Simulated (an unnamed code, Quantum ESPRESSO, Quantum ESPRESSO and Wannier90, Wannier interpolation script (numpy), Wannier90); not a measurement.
## Au: intrinsic spin Hall effect

Aim: the intrinsic spin Hall conductivity of Au and its change with filling.

Main program and level: Quantum ESPRESSO and Wannier90; PBEsol, plane waves, spinors with spin–orbit coupling; Wannier interpolation.

The database entry behind the starting cell differs from later determinations by our own check (0.1 to 0.3 % short, probably kX units), so it need not match the best structure at ambient conditions.

## Step 1: The structure

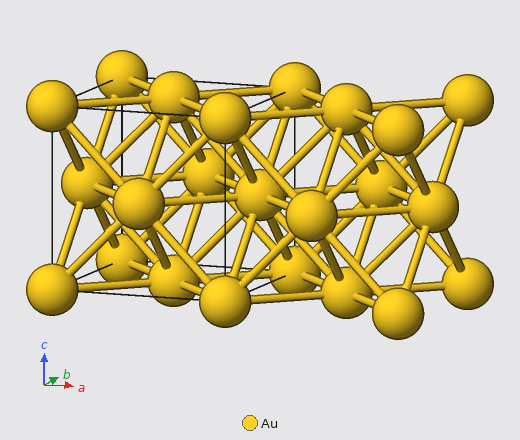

Start, viewed slightly off an axis; gold yellow. 2×1×1 cells are drawn. This picture shows the conventional cell, with its axes. Some periodic images of atoms are drawn too.

Structure file:

```cif
data_structure
_symmetry_space_group_name_H-M 'Fm-3m'
_symmetry_Int_Tables_number 225
_cell_length_a 4.0700
_cell_length_b 4.0700
_cell_length_c 4.0700
_cell_angle_alpha 90.000
_cell_angle_beta 90.000
_cell_angle_gamma 90.000
_cell_volume 67.42
loop_
_atom_site_label
_atom_site_type_symbol
_atom_site_symmetry_multiplicity
_atom_site_Wyckoff_symbol
_atom_site_fract_x
_atom_site_fract_y
_atom_site_fract_z
_atom_site_occupancy
Au1 Au 4 a 0.00000 0.00000 0.00000 1
```

The cell is taken from the Crystallography Open Database. 

## Step 2: SCF on spinors

Without spin–orbit coupling the spin Hall conductivity of a non-magnetic crystal vanishes, so the run uses two-component states. It also sets the energy scale for the windows of the Wannier step.

Contents of scf.in:

```
&control
  calculation = 'scf', prefix = 'w', outdir = './tmp', pseudo_dir = './pseudo'
/
&system
  ibrav = 0, nat = 1, ntyp = 1
  ecutwfc = 65
  occupations = 'smearing', smearing = 'fd', degauss = 0.003675
  nbnd = 29
  noncolin = .true., lspinorb = .true.
/
&electrons
  conv_thr = 1e-09, mixing_beta = 0.4, mixing_mode = 'plain', electron_maxstep = 100
/
CELL_PARAMETERS angstrom
 0.00000000 2.03500000 2.03500000
 2.03500000 0.00000000 2.03500000
 2.03500000 2.03500000 0.00000000
ATOMIC_SPECIES
 Au 1.0 Au.upf
ATOMIC_POSITIONS crystal
 Au 0.00000000 0.00000000 0.00000000
K_POINTS automatic
 9 9 9 0 0 0
```

Launch:

```
> OMP_NUM_THREADS=1 mpirun -n 4 pw.x -nk 4 -in scf.in > scf.out
```

Output:

```text
[excerpt: banner, timings and solver notes left out]
Program PWSCF v.7.5 starts
     bravais-lattice index     =            0
     lattice parameter (alat)  =       5.4385  a.u.
     unit-cell volume          =     113.7417 (a.u.)^3
     number of atoms/cell      =            1
     number of atomic types    =            1
     number of electrons       =        19.00
     number of Kohn-Sham states=           29
     kinetic-energy cutoff     =      65.0000  Ry
     charge density cutoff     =     260.0000  Ry
     scf convergence threshold =      1.0E-09
     mixing beta               =       0.4000
     number of iterations used =            8  plain     mixing
     Exchange-correlation= PBESOL
                           (   1   4  10   8   0   0   0)
     Non magnetic calculation with spin-orbit
     celldm(1)=   5.438489  celldm(2)=   0.000000  celldm(3)=   0.000000
     celldm(4)=   0.000000  celldm(5)=   0.000000  celldm(6)=   0.000000
     crystal axes: (cart. coord. in units of alat)
               a(1) = (   0.000000   0.707107   0.707107 )
               a(2) = (   0.707107   0.000000   0.707107 )
               a(3) = (   0.707107   0.707107   0.000000 )
     reciprocal axes: (cart. coord. in units 2 pi/alat)
               b(1) = ( -0.707107  0.707107  0.707107 )
               b(2) = (  0.707107 -0.707107  0.707107 )
               b(3) = (  0.707107  0.707107 -0.707107 )
     PseudoPot. # 1 for Au read from file:
     ./pseudo/Au.upf
     Pseudo is Norm-conserving + core correction, Zval = 19.0
     Generated using ONCVPSP code by D. R. Hamann
     atomic species   valence    mass     pseudopotential
     Au               19.00     1.00000     Au( 1.00)
     48 Sym. Ops., with inversion, found
   Cartesian axes
     site n.     atom                  positions (alat units)
         1        Au     tau(   1) = (   0.0000000   0.0000000   0.0000000  )
     number of k points=    35  Fermi-Dirac smearing, width (Ry)=  0.0037
                       cart. coord. in units 2pi/alat
        k(    1) = (   0.0000000   0.0000000   0.0000000), wk =   0.0013717
        k(    2) = (   0.0785674   0.0785674  -0.0785674), wk =   0.0109739
        k(    3) = (   0.1571348   0.1571348  -0.1571348), wk =   0.0109739
        k(    4) = (   0.2357023   0.2357023  -0.2357023), wk =   0.0109739
        k(    5) = (   0.3142697   0.3142697  -0.3142697), wk =   0.0109739
        k(    6) = (   0.1571348   0.0000000  -0.0000000), wk =   0.0082305
        k(    7) = (   0.2357023   0.0785674  -0.0785674), wk =   0.0329218
        k(    8) = (   0.3142697   0.1571348  -0.1571348), wk =   0.0329218
[... cut ...]
    18.8097  18.8097  23.7868  23.7868  25.4483  25.4483  29.8491  29.8491
    33.3062  33.3062  39.5294  39.5294  44.3166
          k =-0.0000-0.3143 0.4714 (  1013 PWs)   bands (ev):
   -84.5812 -84.5812 -48.2809 -48.2809 -31.7507 -31.7507 -31.6572 -31.6572
    14.8418  14.8418  15.0197  15.0197  15.5392  15.5392  17.5406  17.5406
    18.3108  18.3108  21.6325  21.6325  28.3774  28.3774  29.8485  29.8485
    34.8195  34.8195  40.0704  40.0704  42.5946
          k =-0.0786-0.5500 0.7071 (  1003 PWs)   bands (ev):
   -84.5789 -84.5789 -48.2880 -48.2880 -31.7728 -31.7728 -31.6758 -31.6758
    13.9519  13.9519  14.1913  14.1913  17.3303  17.3303  18.4235  18.4235
    19.2795  19.2795  22.4907  22.4907  27.1671  27.1671  29.9798  29.9798
    31.2130  31.2130  40.1608  40.1608  41.0652
          k =-0.0000-0.4714 0.6285 (  1006 PWs)   bands (ev):
   -84.5786 -84.5786 -48.2892 -48.2892 -31.7674 -31.7674 -31.6885 -31.6885
    14.2409  14.2409  14.6414  14.6414  16.6372  16.6372  17.9687  17.9687
    19.1930  19.1930  24.9507  24.9507  25.5181  25.5181  28.4550  28.4550
    31.5845  31.5845  40.3375  40.3375  43.9027
          k =-0.0786-0.3928 0.7071 (  1017 PWs)   bands (ev):
   -84.5791 -84.5791 -48.2886 -48.2886 -31.7598 -31.7598 -31.6931 -31.6931
    14.6019  14.6019  15.0276  15.0276  15.8108  15.8108  17.7440  17.7440
    19.1412  19.1412  24.3429  24.3429  26.9578  26.9578  28.1647  28.1647
    31.0620  31.0620  42.5677  42.5677  42.7969
     the Fermi energy is    20.7048 ev
!    total energy              =    -295.31902945 Ry
     estimated scf accuracy    <          1.1E-11 Ry
     smearing contrib. (-TS)   =      -0.00009096 Ry
     internal energy E=F+TS    =    -295.31893849 Ry
     The total energy is F=E-TS. E is the sum of the following terms:
     one-electron contribution =     -81.20064505 Ry
     hartree contribution      =      51.48610318 Ry
     xc contribution           =     -50.40542034 Ry
     ewald contribution        =    -215.19897628 Ry
     convergence has been achieved in   8 iterations
     XML data file, charge density, pseudopotentials, collected wavefunctions
     Called by init_run:
     Called by electrons:
     Called by c_bands:
     Called by *egterg:
     Called by h_psi:
                                        0.00s GPU  (     306 calls)
     General routines
     Parallel routines
=------------------------------------------------------------------------------=
   JOB DONE.
=------------------------------------------------------------------------------=
=------------------------------------------------------------------------------=
   JOB DONE.
=------------------------------------------------------------------------------=
```

Wall time 7.3 s (4 MPI ranks of Arm Neoverse V2, shared host); 29 s of CPU time.

Numbers from this step:

- Fermi energy: 20.70 eV

The run, held to time reversal, converged; its Fermi energy lies at 20.70 eV on this program's zero.

## Step 3: States along a path

A path that lies mostly off the mesh serves as the test of the interpolation.

Contents of bands.in:

```
&control
  calculation = 'bands', prefix = 'w', outdir = './tmp', pseudo_dir = './pseudo', verbosity = 'low'
/
&system
  ibrav = 0, nat = 1, ntyp = 1
  ecutwfc = 65
  occupations = 'smearing', smearing = 'fd', degauss = 0.003675
  nbnd = 29
  noncolin = .true., lspinorb = .true.
/
&electrons
  conv_thr = 1e-09, mixing_beta = 0.4, mixing_mode = 'plain', electron_maxstep = 100, diago_full_acc = .true.
/
CELL_PARAMETERS angstrom
 0.00000000 2.03500000 2.03500000
 2.03500000 0.00000000 2.03500000
 2.03500000 2.03500000 0.00000000
ATOMIC_SPECIES
 Au 1.0 Au.upf
ATOMIC_POSITIONS crystal
 Au 0.00000000 0.00000000 0.00000000
K_POINTS crystal_b
6
 0.00000000 0.00000000 0.00000000 10
 0.50000000 0.00000000 0.50000000 10
 0.62500000 0.25000000 0.62500000 10
 0.37500000 0.37500000 0.75000000 10
 0.00000000 0.00000000 0.00000000 10
 0.50000000 0.50000000 0.50000000 10
```

Launch:

```
> OMP_NUM_THREADS=1 mpirun -n 4 pw.x -nk 4 -in bands.in > bands.out
```

Output:

```text
[excerpt: banner, timings and solver notes left out]
[banner, memory and clock lines left out]
     bravais-lattice index     =            0
     lattice parameter (alat)  =       5.4385  a.u.
     unit-cell volume          =     113.7417 (a.u.)^3
     number of atoms/cell      =            1
     number of atomic types    =            1
     number of electrons       =        19.00
     number of Kohn-Sham states=           29
     kinetic-energy cutoff     =      65.0000  Ry
     charge density cutoff     =     260.0000  Ry
     Exchange-correlation= PBESOL
[...]
19.1879  19.1879  19.2358  19.2358  24.6940  24.6940  34.7424  34.7424
    37.2530  37.2530  38.7690  38.7690  45.2541
          k = 0.3536 0.3536 0.3536 (  1008 PWs)   bands (ev):
   -84.5829 -84.5829 -48.2748 -48.2748 -31.7737 -31.7737 -31.5977 -31.5977
    13.2973  13.2973  15.3590  15.3590  16.5343  16.5343  18.5806  18.5806
    19.2967  19.2967  19.6085  19.6085  24.0295  24.0295  34.6560  34.6560
    37.0791  37.0791  38.5909  38.5909  45.3968
     XML data file, pseudopotentials, collected wavefunctions
                                        0.00s GPU  (     392 calls)
                                        0.00s GPU  (     392 calls)
```

It took 6.5 s on 4 MPI ranks.

## Step 4: States on the Wannier mesh

This interface needs every point of a uniform mesh, without symmetry, and many empty states for the outer window.

Contents of nscf.in:

```
&control
  calculation = 'nscf', prefix = 'w', outdir = './tmp', pseudo_dir = './pseudo', verbosity = 'low'
/
&system
  ibrav = 0, nat = 1, ntyp = 1
  ecutwfc = 65
  occupations = 'smearing', smearing = 'fd', degauss = 0.003675
  nbnd = 46
  noncolin = .true., lspinorb = .true.
  nosym = .true., noinv = .true.
/
&electrons
  conv_thr = 1e-09, mixing_beta = 0.4, mixing_mode = 'plain', electron_maxstep = 100, diago_full_acc = .true.
/
CELL_PARAMETERS angstrom
 0.00000000 2.03500000 2.03500000
 2.03500000 0.00000000 2.03500000
 2.03500000 2.03500000 0.00000000
ATOMIC_SPECIES
 Au 1.0 Au.upf
ATOMIC_POSITIONS crystal
 Au 0.00000000 0.00000000 0.00000000
K_POINTS crystal
216
 0.0000000000 0.0000000000 0.0000000000 0.00462963
 0.0000000000 0.0000000000 0.1666666667 0.00462963
 0.0000000000 0.0000000000 0.3333333333 0.00462963
 ... (the rest of the uniform mesh)
```

Launch:

```
> OMP_NUM_THREADS=1 mpirun -n 4 pw.x -nk 4 -in nscf.in > nscf.out
```

Output:

```text
[excerpt: banner, timings and solver notes left out]
[banner, memory and clock lines left out]
     bravais-lattice index     =            0
     lattice parameter (alat)  =       5.4385  a.u.
     unit-cell volume          =     113.7417 (a.u.)^3
     number of atoms/cell      =            1
     number of atomic types    =            1
     number of electrons       =        19.00
     number of Kohn-Sham states=           46
     kinetic-energy cutoff     =      65.0000  Ry
     charge density cutoff     =     260.0000  Ry
[...]
Dense  grid:     7991 G-vectors     FFT dimensions: (  27,  27,  27)
     The potential is recalculated from file :
     ./tmp/w.save/charge-density
     Starting wfcs are   20 randomized atomic wfcs +   26 random wfcs
     Band Structure Calculation
     End of band structure calculation
     Number of k-points >= 100: set verbosity='high' to print the bands.
     the Fermi energy is    20.8720 ev
     (compare with:    20.7048 eV, computed in scf)
     XML data file, pseudopotentials, collected wavefunctions
                                        0.00s GPU  (    1702 calls)
                                        0.00s GPU  (    1702 calls)
```

Elapsed: 50 s, on 4 MPI ranks.

## Step 5: Overlaps, projections and spin matrices

Overlaps between neighbouring points give spreads and the position operator; the spin matrices serve the spin current.

Contents of pw2wan.in:

```
&inputpp
  outdir = './tmp', prefix = 'w', seedname = 'w'
  write_mmn = .true., write_amn = .true., write_spn = .true., spn_formatted = .true.
/
```

Launch:

```
> OMP_NUM_THREADS=1 mpirun -n 4 pw2wannier90.x -in pw2wan.in > pw2wannier90.out
```

Output:

```text
[excerpt: banner, timings and solver notes left out]
[banner, memory and clock lines left out]
     Reading nscf_save data
     ./tmp/w.save/
     IMPORTANT: XC functional enforced from input :
     Exchange-correlation= PBESOL
                           (   1   4  10   8   0   0   0)
     Any further DFT definition will be discarded
     Please, verify this is what you really want
     Reading collected, re-writing distributed wavefunctions
      Spin CASE ( non-collinear )
  Wannier mode is: standalone
  -----------------
  *** Reading nnkp
  -----------------
[...]
0.000000    0.000000    0.000000  1  1  1    1.000000
[... cut ...]
  *** Compute  A projections
  Number of local k points =      216
  AMN calculated
  ---------------
  *** Compute  M
  ---------------
  Number of local k points =      216
  MMN calculated
  ------------------
  *** Compute  Spin
  ------------------
  Number of local k points =      216
  SPIN calculated
  *** Orbital terms are not computed
  *** SHC terms are not computed
  ----------------
  *** Write bands
  ----------------
  *** Plot info is not printed
  *** Parity info is not printed
  ------------
  *** Stop pp
  ------------
     Internal routines:
     Internal routines:
```

Elapsed: 16 s, on 4 MPI ranks; 65 s of CPU time.

## Step 6: A changed input

This run tests a mistake that is easy to make.

Contents of w.win:

```
num_wann = 18
num_bands = 38
exclude_bands = 1-8
dis_win_max = 57.84
dis_froz_max = 42.28
dis_num_iter = 100
dis_conv_tol = 1e-7
dis_mix_ratio = 0.8
num_iter = 0
conv_tol = 1e-6
conv_window = 4
num_print_cycles = 50
guiding_centres = true
spinors = true
spn_formatted = true
write_u_matrices = true
begin projections
f=0.000000,0.000000,0.000000:s;p;d
end projections
begin unit_cell_cart
ang
 0.00000000 2.03500000 2.03500000
 2.03500000 0.00000000 2.03500000
 2.03500000 2.03500000 0.00000000
end unit_cell_cart
begin atoms_frac
Au 0.00000000 0.00000000 0.00000000
end atoms_frac
mp_grid = 6 6 6
begin kpoints
 0.0000000000 0.0000000000 0.0000000000
 0.0000000000 0.0000000000 0.1666666667
 0.0000000000 0.0000000000 0.3333333333
 ... (the rest of the uniform mesh)
end kpoints
```

Launch:

```
> OMP_NUM_THREADS=1 wannier90.x w > wannier90_bad.out
```

Output:

```text
[excerpt: banners, tables of k-points and intermediate centres left out]
                                    SYSTEM
                                    ------
                              Lattice Vectors (Ang)
                    a_1     0.000000   2.035000   2.035000
                    a_2     2.035000   0.000000   2.035000
                    a_3     2.035000   2.035000   0.000000
                   Unit Cell Volume:      16.85479  (Ang^3)
                        Reciprocal-Space Vectors (Ang^-1)
                    b_1    -1.543780   1.543780   1.543780
                    b_2     1.543780  -1.543780   1.543780
                    b_3     1.543780   1.543780  -1.543780
 *----------------------------------------------------------------------------*
 |   Site       Fractional Coordinate          Cartesian Coordinate (Ang)     |
 +----------------------------------------------------------------------------+
 | au   1   0.00000   0.00000   0.00000   |    0.00000   0.00000   0.00000    |
 *----------------------------------------------------------------------------*
                                ------------
                                K-POINT GRID
                                ------------
[... cut ...]
 |          Shell             Distance (Ang^-1)          Multiplicity         |
 |          -----             -----------------          ------------         |
 +----------------------------------------------------------------------------+
 | The b-vectors are chosen automatically                                     |
 | The following shells are used:                       1                     |
 +----------------------------------------------------------------------------+
 |                        Shell   # Nearest-Neighbours                        |
 |                        -----   --------------------                        |
 |                          1               8                                 |
 +----------------------------------------------------------------------------+
 | Completeness relation is fully satisfied [Eq. (B1), PRB 56, 12847 (1997)]  |
 +----------------------------------------------------------------------------+
 |                  b_k Vectors (Ang^-1) and Weights (Ang^2)                  |
 |                  ----------------------------------------                  |
 |            No.         b_k(x)      b_k(y)      b_k(z)        w_b           |
 |            ---        --------------------------------     --------        |
 +----------------------------------------------------------------------------+
 |                           b_k Directions (Ang^-1)                          |
 |                           -----------------------                          |
 |            No.           x           y           z                         |
 |            ---        --------------------------------                     |
 +----------------------------------------------------------------------------+
 Starting a new Wannier90 calculation ...
 Reading overlaps from w.mmn
 Reading projections from w.amn
 *------------------------------- DISENTANGLE --------------------------------*
 +----------------------------------------------------------------------------+
 |                              Energy  Windows                               |
 |                              ---------------                               |
 |                   Outer:   10.78151  to   57.84000  (eV)                   |
 |                   Inner:   10.78151  to   42.28000  (eV)                   |
 +----------------------------------------------------------------------------+
 ERROR AT K-POINT    1 THERE ARE 20 BANDS INSIDE THE INNER WINDOW AND ONLY18 TARGET BANDS
BANDS: (eV)  10.78151   10.78151   15.47364   15.47364   15.47364   15.47364   16.66440   16.66440   17.91717   17.91717
  17.91717   17.91717   35.22482   35.22482   38.43600   38.43600   39.50911   39.50911   39.50911   39.50911
  44.25605   44.25605   47.51376   47.51376   48.55541   48.55541   48.55541   48.55541   49.31915   49.31915
  51.96633   51.96633   51.96633   51.96633
 Exiting.......
 dis_windows: More states in the frozen window than target WFs
 (rank: 0)
```

The input was rejected at the start.

The program's message: “dis_windows: More states in the frozen window than target WFs”

The fault put into the input: more frozen states than functions.

Every frozen state needs a function of its own, and at some k-point this window holds more states than there are functions. The top of the frozen window has to come down.

[end of part 1 of 3]

[Logs and program files are shortened in this print: banners, set-up blocks, solver, clock and traceback lines can be left out without a mark of their own.]

[Logs are printed without paths, hosts, clocks, repeated set-up lines and the standing remarks that a program may print on its own settings, such as how far it seeks lower states.]

[Hosts, paths, dates, database ids (printed as entryN), source tags and the programs' standing remarks are cut or masked in the printed files.]

[Where a cell is said to come from a database of computed structures, the database is the Materials Project.]

[Lattice constants of own cells that a recipe calls measured were typed without a cited source.]
